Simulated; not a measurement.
**Geometry relaxation of LiHf16Te48 (part 1 of 3)**

LiHf16Te48 (defect cell, 65 atoms in the cell), computed with DFT PBE, scalar-relativistic, plane waves, PAW, spin-polarised.

The structure derives from a Materials Project entry.

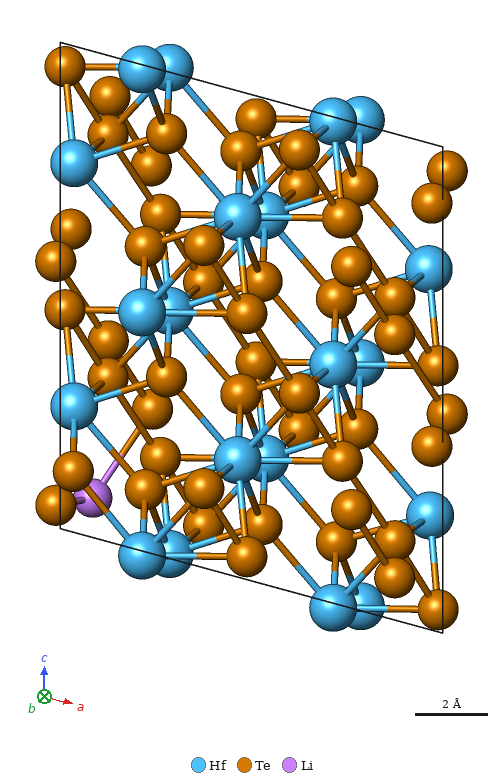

The input geometry (ball-and-stick view of the cell of the calculation, along the b axis). An atom can appear more than once, as a periodic image.

Input
```yaml
crystal:
  lattice:
    - [-4.527647, 3.984508, -10.321598]
    - [-7.365859, 3.984508, 10.321598]
    - [11.893506, 7.969015, 1.0e-06]
  atoms:
    - { symbol: Hf, position: [0.786174, 0.945199, 0.009314] }
    - { symbol: Hf, position: [0.286174, 0.445199, 0.009314] }
    - { symbol: Hf, position: [0.036174, 0.195199, 0.259314] }
    - { symbol: Hf, position: [0.536174, 0.695199, 0.259314] }
    - { symbol: Hf, position: [0.286174, 0.445199, 0.509314] }
    - { symbol: Hf, position: [0.786174, 0.945199, 0.509314] }
    - { symbol: Hf, position: [0.536174, 0.695199, 0.759314] }
    - { symbol: Hf, position: [0.036174, 0.195199, 0.759314] }
    - { symbol: Hf, position: [0.9674019109, 0.8020504295, 0.234850139] }
    - { symbol: Hf, position: [0.463826, 0.304801, 0.240686] }
    - { symbol: Hf, position: [0.213826, 0.054801, 0.490686] }
    - { symbol: Hf, position: [0.713826, 0.554801, 0.490686] }
    - { symbol: Hf, position: [0.463826, 0.304801, 0.740686] }
    - { symbol: Hf, position: [0.963826, 0.804801, 0.740686] }
    - { symbol: Hf, position: [0.713826, 0.554801, 0.990686] }
    - { symbol: Hf, position: [0.213826, 0.054801, 0.990686] }
    - { symbol: Te, position: [0.9881950974, 0.6632141283, 0.0455825559], spin: 0.5 }
    - { symbol: Te, position: [0.487851, 0.167825, 0.047162] }
    - { symbol: Te, position: [0.2410974342, 0.9224504532, 0.2975281101] }
    - { symbol: Te, position: [0.737851, 0.417825, 0.297162] }
    - { symbol: Te, position: [0.487851, 0.167825, 0.547162] }
    - { symbol: Te, position: [0.987851, 0.667825, 0.547162] }
    - { symbol: Te, position: [0.737851, 0.417825, 0.797162] }
    - { symbol: Te, position: [0.237851, 0.917825, 0.797162] }
    - { symbol: Te, position: [0.762149, 0.082175, 0.202838] }
    - { symbol: Te, position: [0.262149, 0.582175, 0.202838] }
    - { symbol: Te, position: [0.012149, 0.332175, 0.452838] }
    - { symbol: Te, position: [0.512149, 0.832175, 0.452838] }
    - { symbol: Te, position: [0.262149, 0.582175, 0.702838] }
    - { symbol: Te, position: [0.762149, 0.082175, 0.702838] }
    - { symbol: Te, position: [0.512149, 0.832175, 0.952838] }
    - { symbol: Te, position: [0.012149, 0.332175, 0.952838] }
    - { symbol: Te, position: [0.722079, 0.771609, 0.128156] }
    - { symbol: Te, position: [0.222079, 0.271609, 0.128156] }
    - { symbol: Te, position: [0.972079, 0.021609, 0.378156] }
    - { symbol: Te, position: [0.472079, 0.521609, 0.378156] }
    - { symbol: Te, position: [0.222079, 0.271609, 0.628156] }
    - { symbol: Te, position: [0.722079, 0.771609, 0.628156] }
    - { symbol: Te, position: [0.472079, 0.521609, 0.878156] }
    - { symbol: Te, position: [0.972079, 0.021609, 0.878156] }
    - { symbol: Te, position: [0.0337148443, 0.9827590663, 0.1250063], spin: 0.5 }
    - { symbol: Te, position: [0.527921, 0.478391, 0.121844] }
    - { symbol: Te, position: [0.277921, 0.228391, 0.371844] }
    - { symbol: Te, position: [0.777921, 0.728391, 0.371844] }
    - { symbol: Te, position: [0.527921, 0.478391, 0.621844] }
    - { symbol: Te, position: [0.027921, 0.978391, 0.621844] }
    - { symbol: Te, position: [0.777921, 0.728391, 0.871844] }
    - { symbol: Te, position: [0.277921, 0.228391, 0.871844] }
    - { symbol: Te, position: [0.875246, 0.548576, 0.163089] }
    - { symbol: Te, position: [0.375246, 0.048576, 0.163089] }
    - { symbol: Te, position: [0.125246, 0.798576, 0.413089] }
    - { symbol: Te, position: [0.625246, 0.298576, 0.413089] }
    - { symbol: Te, position: [0.375246, 0.048576, 0.663089] }
    - { symbol: Te, position: [0.875246, 0.548576, 0.663089] }
    - { symbol: Te, position: [0.625246, 0.298576, 0.913089] }
    - { symbol: Te, position: [0.1296235872, 0.8032659201, 0.9164352686], spin: 0.5 }
    - { symbol: Te, position: [0.874754, 0.201424, 0.086911] }
    - { symbol: Te, position: [0.374754, 0.701424, 0.086911] }
    - { symbol: Te, position: [0.124754, 0.451424, 0.336911] }
    - { symbol: Te, position: [0.624754, 0.951424, 0.336911] }
    - { symbol: Te, position: [0.374754, 0.701424, 0.586911] }
    - { symbol: Te, position: [0.874754, 0.201424, 0.586911] }
    - { symbol: Te, position: [0.624754, 0.951424, 0.836911] }
    - { symbol: Te, position: [0.124754, 0.451424, 0.836911] }
    - { symbol: Li, position: [0.0846425794, 0.8329616211, 0.0811504149], spin: 0.5 }
magnetization:
  spin_polarized: true
basis:
  ecutwfc: 420
  fft_grid_basis: typed
kpoints:
  mp_grid: { grid: [1, 1, 1] }
hamiltonian:
  xc: pbe
  pseudopotentials: { kind: paw }
scf:
  occupations: { method: gaussian, width: 0.05 }
output:
  forces: true
  stress: false
  eigenvalues: false
  bader: false
  write_density: false
  volumetric_format: npy
  populations: true
relax:
  adjacent_minimum: "off"
  max_steps: 30
  f_tol: 0.05
```

Hardware: 8 threads of Intel Xeon (Sapphire Rapids), 32 GiB of memory available, shared host.

Run as:
```bash
dft run input.yaml --threads 8 --pin off --max-ram 16384MiB --backend cpu --events-out ev --progress --plain --runs-dir out
```

Log
```
settings of this run that can trade accuracy for cost: output.eigenvalues: false. Do not mix this run's numbers with those of runs without the same settings; the input reference describes each key
Engine: dft, x86_64-unknown-linux-gnu
Pseudopotentials: kind: paw
Pseudopotential: Hf, paw, valence charge 26, recommended cutoff 420 eV (normal), Hf.paw
Pseudopotential: Te, paw, valence charge 16, recommended cutoff 420 eV (normal), Te.paw
Pseudopotential: Li, paw, valence charge 3, recommended cutoff 420 eV (normal), Li.paw
Functional definition: PBE
  parameter kappa = 0.804
  parameter beta = 0.06672455060314922
  exchange = pbe_x(kappa = kappa, mu = beta*pi^2/3)
  correlation = pbe_c(beta = beta)
Crystal: 65 atoms, lattice volume = 1956.553 Å³
Basis set: ecut = 420 eV, 38223 PW (Γ), exchange–correlation on 160×180×192 points (8 copies of the dense FFT grid, shifted against one another)
Bands: 714, of which v1, the nominal top of the filled ones, is band 594 counted from 1 (593 counted from 0)
Symmetry: 1 space group operations
Space group: P1 (ITA 1), of the structure as read, at distance tolerance 1.3e-4 Å
Magnetic group: BNS 1.1 (UNI 1), of the structure as read, at distance tolerance 1.3e-4 Å
k-points: 1
Non-local potential: Hf, projectors of the file, l = 0: 3, l = 1: 2, l = 2: 2, l = 3: 3
Non-local potential: Te, projectors of the file, l = 0: 2, l = 1: 2, l = 2: 2, l = 3: 2
Non-local potential: Li, projectors of the file, l = 0: 3, l = 1: 2, l = 2: 1
PAW form: soft (Blöchl's): semilocal exchange-correlation on the pseudo side does not see the compensation charge
PAW one-centre angular grid: Hf, 590 points (default); XC on 64 Gauss nodes
PAW one-centre angular grid: Te, 590 points (default); XC on 64 Gauss nodes
PAW one-centre angular grid: Li, 110 points (default); XC on 64 Gauss nodes
Initial density: superposition of atomic densities (chi_scale 0.1, normalization cell, long waves kept (reshape's long-wave potential 0.43 eV rms))
Starting moments: Σ|m| = 2 μB on 4 of 65 sites
Initial wavefunctions: pseudopotential atomic-orbital guess
Functional: x = pbe(κ = 0.804, μ = 0.2195149727645171), c = pbe(β = 0.06672455060314922)
SCF iter   1: F=—  HF=-586878.955792 eV  |F-HF|=—  |Δ(HF+E_count)|=         —  Δρ=3.26e-2 (↑3.26e-2 ↓3.26e-2)  dr2=5.17e2  dr2_m=5.63e-2  M=0.282 μB ∫|m|=0.712 μB  β_m=0.30  ethr=3.10e-3  ⟨swp⟩=6.0  Hψ=5014  notcnv=0
Mixer restart at iter 1: flushing history
preconditioner: auto → Kerker (q_TF=auto, 2.510 Å⁻¹)  [metal: Δε(μ)=0.017 eV  Ē_g=11.551 eV  σ=0.050 eV  W_gap=0.19  n_scr=526 (ndim 8)  ℏωp=20.2 eV  f_vac=0.054  D(μ)=34.99/eV (n_scr^D=192)]
spin=Collinear: Kerker preconditioning applied to the charge; magnetization (m = ρ↑ − ρ↓) channel mixes plain (no charge-response kernel on spin).
SCF iter   2: F=—  HF=-586845.531278 eV  |F-HF|=—  |Δ(HF+E_count)|=    3.34e1  Δρ=1.83e-2 (↑1.83e-2 ↓1.83e-2)  dr2=2.03e2  dr2_m=3.23e-2  M=0.390 μB ∫|m|=0.596 μB  β_m=0.45  ethr=3.10e-3  ⟨swp⟩=2.0  Hψ=2234  notcnv=0  defer=228
preconditioner: auto → Resta (q_TF=auto, 2.510 Å⁻¹)  ε∞=4.3  [insulator: Δε(μ)=0.258 eV  Ē_g=11.079 eV  σ=0.050 eV  W_gap=0.54  n_scr=526 (ndim 8)  ℏωp=20.2 eV  f_vac=0.043  D(μ)=32.88/eV (n_scr^D=180)  ε∞_Penn≈4.3]
spin=Collinear: Resta preconditioning applied to the charge; magnetization (m = ρ↑ − ρ↓) channel mixes plain (no charge-response kernel on spin).
SCF iter   3: F=—  HF=-586822.717083 eV  |F-HF|=—  |Δ(HF+E_count)|=    2.28e1  Δρ=6.13e-3 (↑5.95e-3 ↓6.13e-3)  dr2=7.41e0  dr2_m=6.53e-3  M=0.110 μB ∫|m|=0.266 μB  β_m=0.46  ethr=3.10e-3  ⟨swp⟩=3.0  Hψ=2026  notcnv=0  defer=228
SCF iter   4: F=—  HF=-586821.967809 eV  |F-HF|=—  |Δ(HF+E_count)|=   7.49e-1  Δρ=4.03e-3 (↑4.01e-3 ↓4.03e-3)  dr2=3.42e0  dr2_m=1.80e-3  M=0.196 μB ∫|m|=0.276 μB  β_m=0.54  ethr=6.24e-4  ⟨swp⟩=3.0  Hψ=2820  notcnv=0  defer=226
SCF iter   5: F=—  HF=-586822.040453 eV  |F-HF|=—  |Δ(HF+E_count)|=   7.26e-2  Δρ=2.88e-3 (↑2.81e-3 ↓2.88e-3)  dr2=2.86e0  dr2_m=8.51e-4  M=0.054 μB ∫|m|=0.126 μB  β_m=0.50  ethr=2.89e-4  ⟨swp⟩=2.0  Hψ=1550  notcnv=0  defer=226
SCF iter   6: F=—  HF=-586821.810068 eV  |F-HF|=—  |Δ(HF+E_count)|=   2.30e-1  Δρ=1.35e-3 (↑1.33e-3 ↓1.35e-3)  dr2=4.87e-1  dr2_m=9.91e-5  M=0.166 μB ∫|m|=0.191 μB  β_m=0.64  ethr=2.41e-4  ⟨swp⟩=2.0  Hψ=1436  notcnv=0  defer=226
SCF iter   7: F=—  HF=-586821.813821 eV  |F-HF|=—  |Δ(HF+E_count)|=         —  Δρ=9.93e-4 (↑9.05e-4 ↓9.93e-4)  dr2=3.40e-1  dr2_m=1.98e-4  M=0.087 μB ∫|m|=0.113 μB  β_m=0.64  ethr=4.11e-5  ⟨swp⟩=2.0  Hψ=1704  notcnv=0  defer=226
SCF iter   8: F=—  HF=-586821.803010 eV  |F-HF|=—  |Δ(HF+E_count)|=   1.08e-2  Δρ=4.91e-4 (↑4.66e-4 ↓4.91e-4)  dr2=8.78e-2  dr2_m=4.57e-5  M=0.207 μB ∫|m|=0.214 μB  β_m=0.53  ethr=2.87e-5  ⟨swp⟩=2.0  Hψ=1554  notcnv=0  defer=226
SCF iter   9: F=—  HF=-586821.800300 eV  |F-HF|=—  |Δ(HF+E_count)|=   2.71e-3  Δρ=3.14e-4 (↑3.14e-4 ↓3.08e-4)  dr2=3.21e-2  dr2_m=2.52e-5  M=0.199 μB ∫|m|=0.207 μB  β_m=0.46  ethr=7.40e-6  ⟨swp⟩=2.0  Hψ=1448  notcnv=0  defer=226
SCF iter  10: F=—  HF=-586821.800001 eV  |F-HF|=—  |Δ(HF+E_count)|=   2.99e-4  Δρ=1.62e-4 (↑1.51e-4 ↓1.62e-4)  dr2=5.29e-3  dr2_m=4.19e-5  M=0.235 μB ∫|m|=0.242 μB  β_m=0.54  ethr=2.71e-6  ⟨swp⟩=1.0  Hψ=1428  notcnv=0  defer=226
SCF iter  11: F=—  HF=-586821.801765 eV  |F-HF|=—  |Δ(HF+E_count)|=   1.76e-3  Δρ=1.37e-4 (↑1.37e-4 ↓1.11e-4)  dr2=3.36e-3  dr2_m=1.37e-4  M=0.379 μB ∫|m|=0.385 μB  β_m=0.48  ethr=4.46e-7  ⟨swp⟩=2.0  Hψ=2006  notcnv=0  defer=226
SCF iter  12: F=—  HF=-586821.802079 eV  |F-HF|=—  |Δ(HF+E_count)|=   3.15e-4  Δρ=1.40e-4 (↑1.40e-4 ↓1.10e-4)  dr2=6.91e-4  dr2_m=2.47e-4  M=0.480 μB ∫|m|=0.487 μB  β_m=0.74  ethr=2.83e-7  ⟨swp⟩=2.0  Hψ=1430  notcnv=0  defer=226
SCF iter  13: F=—  HF=-586821.803993 eV  |F-HF|=—  |Δ(HF+E_count)|=   1.91e-3  Δρ=2.20e-4 (↑2.09e-4 ↓2.20e-4)  dr2=4.48e-4  dr2_m=8.12e-4  M=0.808 μB ∫|m|=0.820 μB  β_m=0.37  ethr=5.82e-8  ⟨swp⟩=3.0  Hψ=2308  notcnv=0  defer=226
SCF iter  14: F=-586821.810382 eV  HF=-586821.808373 eV  |F-HF|=2.01e-3  |Δ(HF+E_count)|=   4.38e-3  Δρ=3.54e-4 (↑3.54e-4 ↓2.99e-4)  dr2=2.48e-3  dr2_m=1.83e-3  M=1.246 μB ∫|m|=1.268 μB  β_m=0.36  ethr=3.77e-8  ⟨swp⟩=3.0  Hψ=2906  notcnv=0  defer=226  recentre
SCF iter  15: F=-586821.812542 eV  HF=-586821.808375 eV  |F-HF|=4.17e-3  |Δ(HF+E_count)|=   1.94e-6  Δρ=3.24e-4 (↑3.19e-4 ↓3.24e-4)  dr2=1.72e-4  dr2_m=1.85e-3  M=1.254 μB ∫|m|=1.277 μB  β_m=0.38  ethr=3.77e-8  ⟨swp⟩=2.0  Hψ=2618  notcnv=0  defer=226
SCF iter  16: F=-586821.824984 eV  HF=-586821.818940 eV  |F-HF|=6.04e-3  |Δ(HF+E_count)|=   1.06e-2  Δρ=3.85e-4 (↑3.85e-4 ↓3.80e-4)  dr2=2.01e-4  dr2_m=2.61e-3  M=1.862 μB ∫|m|=1.909 μB  β_m=0.94  ethr=1.45e-8  ⟨swp⟩=4.0  Hψ=3287  notcnv=0  defer=226
SCF iter  17: F=-586821.805195 eV  HF=-586821.803881 eV  |F-HF|=1.31e-3  |Δ(HF+E_count)|=   1.51e-2  Δρ=2.14e-4 (↑2.14e-4 ↓2.14e-4)  dr2=5.59e-4  dr2_m=7.94e-4  M=0.818 μB ∫|m|=0.830 μB  β_m=0.94  ethr=1.45e-8  ⟨swp⟩=4.0  Hψ=3452  notcnv=0  defer=226  recentre
SCF iter  18: F=-586821.814067 eV  HF=-586821.813277 eV  |F-HF|=7.90e-4  |Δ(HF+E_count)|=   9.40e-3  Δρ=3.96e-4 (↑3.91e-4 ↓3.96e-4)  dr2=5.51e-3  dr2_m=2.54e-3  M=1.628 μB ∫|m|=1.660 μB  β_m=0.69  ethr=1.45e-8  ⟨swp⟩=4.0  Hψ=3312  notcnv=0  defer=226  recentre
SCF iter  19: F=-586821.837596 eV  HF=-586821.836170 eV  |F-HF|=1.43e-3  |Δ(HF+E_count)|=   2.29e-2  Δρ=2.88e-4 (↑2.24e-4 ↓2.88e-4)  dr2=1.51e-3  dr2_m=1.11e-3  M=2.584 μB ∫|m|=2.705 μB  β_m=0.97  ethr=1.45e-8  ⟨swp⟩=4.5  Hψ=4059  notcnv=0  defer=226
SCF iter  20: F=-586821.839316 eV  HF=-586821.837397 eV  |F-HF|=1.92e-3  |Δ(HF+E_count)|=   1.23e-3  Δρ=2.85e-4 (↑2.85e-4 ↓2.82e-4)  dr2=1.30e-3  dr2_m=1.39e-3  M=2.662 μB ∫|m|=2.766 μB  β_m=0.99  ethr=1.45e-8  ⟨swp⟩=3.0  Hψ=3309  notcnv=0  defer=226
SCF iter  21: F=-586821.827095 eV  HF=-586821.819712 eV  |F-HF|=7.38e-3  |Δ(HF+E_count)|=   1.77e-2  Δρ=4.42e-4 (↑4.36e-4 ↓4.42e-4)  dr2=3.50e-4  dr2_m=3.45e-3  M=2.132 μB ∫|m|=2.172 μB  β_m=0.99  ethr=1.45e-8  ⟨swp⟩=4.0  Hψ=3485  notcnv=0  defer=226  recentre
SCF iter  22: F=-586821.842073 eV  HF=-586821.844741 eV  |F-HF|=2.67e-3  |Δ(HF+E_count)|=         —  Δρ=2.32e-4 (↑2.32e-4 ↓1.47e-4)  dr2=3.87e-3  dr2_m=4.80e-4  M=3.115 μB ∫|m|=3.303 μB  β_m=0.99  ethr=1.45e-8  ⟨swp⟩=5.0  Hψ=4472  notcnv=0  defer=226
SCF iter  23: F=—  HF=-586821.842110 eV  |F-HF|=—  |Δ(HF+E_count)|=   2.63e-3  Δρ=3.32e-4 (↑3.32e-4 ↓2.17e-4)  dr2=5.45e-3  dr2_m=1.21e-3  M=2.870 μB ∫|m|=3.036 μB  β_m=0.64  ethr=1.45e-8  ⟨swp⟩=4.0  Hψ=3822  notcnv=0  defer=226
SCF iter  24: F=—  HF=-586821.833041 eV  |F-HF|=—  |Δ(HF+E_count)|=   9.07e-3  Δρ=3.18e-4 (↑3.18e-4 ↓2.69e-4)  dr2=1.11e-3  dr2_m=1.49e-3  M=2.360 μB ∫|m|=2.534 μB  β_m=0.34  ethr=1.45e-8  ⟨swp⟩=4.0  Hψ=3454  notcnv=0  defer=226
SCF iter  25: F=—  HF=-586821.840921 eV  |F-HF|=—  |Δ(HF+E_count)|=   7.88e-3  Δρ=2.95e-4 (↑2.95e-4 ↓2.65e-4)  dr2=3.25e-4  dr2_m=1.39e-3  M=2.817 μB ∫|m|=2.951 μB  β_m=0.73  ethr=1.45e-8  ⟨swp⟩=4.0  Hψ=3458  notcnv=0  defer=226
SCF iter  26: F=—  HF=-586821.845102 eV  |F-HF|=—  |Δ(HF+E_count)|=   4.18e-3  Δρ=7.91e-5 (↑4.45e-5 ↓7.91e-5)  dr2=3.03e-4  dr2_m=6.05e-5  M=3.031 μB ∫|m|=3.194 μB  β_m=0.86  ethr=1.45e-8  ⟨swp⟩=4.0  Hψ=3697  notcnv=0  defer=226
SCF iter  27: F=—  HF=-586821.845134 eV  |F-HF|=—  |Δ(HF+E_count)|=   3.19e-5  Δρ=5.49e-5 (↑5.49e-5 ↓5.00e-5)  dr2=1.26e-4  dr2_m=4.44e-5  M=3.075 μB ∫|m|=3.255 μB  ethr=1.45e-8  ⟨swp⟩=1.5  Hψ=4429  notcnv=0
Mixer restart at iter 27: flushing history
iteration 27: the SCF's residuals had fallen too slowly under its mixing. It goes on by minimising its free energy, and can end on another state than longer mixing would; under `scf.algorithm: density_mixing` no SCF does so, but by `scf.convergence.dm_fallback`
SCF iter  28: F=—  HF=-586821.845247 eV  |F-HF|=—  |Δ(HF+E_count)|=   1.13e-4  Δρ=1.71e-5 (↑1.71e-5 ↓1.43e-5)  dr2=3.25e-5  dr2_m=1.29e-6  M=3.083 μB ∫|m|=3.253 μB  ethr=5.27e-9  ⟨swp⟩=2.0  Hψ=6429  notcnv=0
SCF iter  29: F=-586821.845226 eV  HF=-586821.845243 eV  |F-HF|=1.62e-5  |Δ(HF+E_count)|=   4.22e-6  Δρ=9.00e-6 (↑6.42e-6 ↓9.00e-6)  dr2=1.82e-5  dr2_m=5.34e-7  M=3.088 μB ∫|m|=3.256 μB  ethr=2.74e-9  ⟨swp⟩=1.0  Hψ=3887  notcnv=0
SCF iter  30: F=-586821.845226 eV  HF=-586821.845243 eV  |F-HF|=1.62e-5  |Δ(HF+E_count)|=  5.82e-10  Δρ=9.00e-6 (↑6.42e-6 ↓9.00e-6)  dr2=1.82e-5  dr2_m=5.35e-7  M=3.088 μB ∫|m|=3.256 μB  ethr=1.54e-9  ⟨swp⟩=1.0  Hψ=3997  notcnv=0
at 5 of the mixer's solves, the last at iteration 21, it left a direction of its history that read negative out of its fit and stepped the other way along it
SCF 1 converged in 30 iterations: F = -586821.845226 eV  dr2 = 1.82e-5
  greatest PAW one-centre occupation: 1.000 electrons in one spin orbital (limit 2), on the Li atom at site 64 (counted from 0), in its partial waves of l = 0
```

Run time: the run behind this (65 atoms in its input) took 8.5 min on 8 threads of Intel Xeon Platinum 8488C (Sapphire Rapids). The machine was shared with other jobs. The program was a development build.
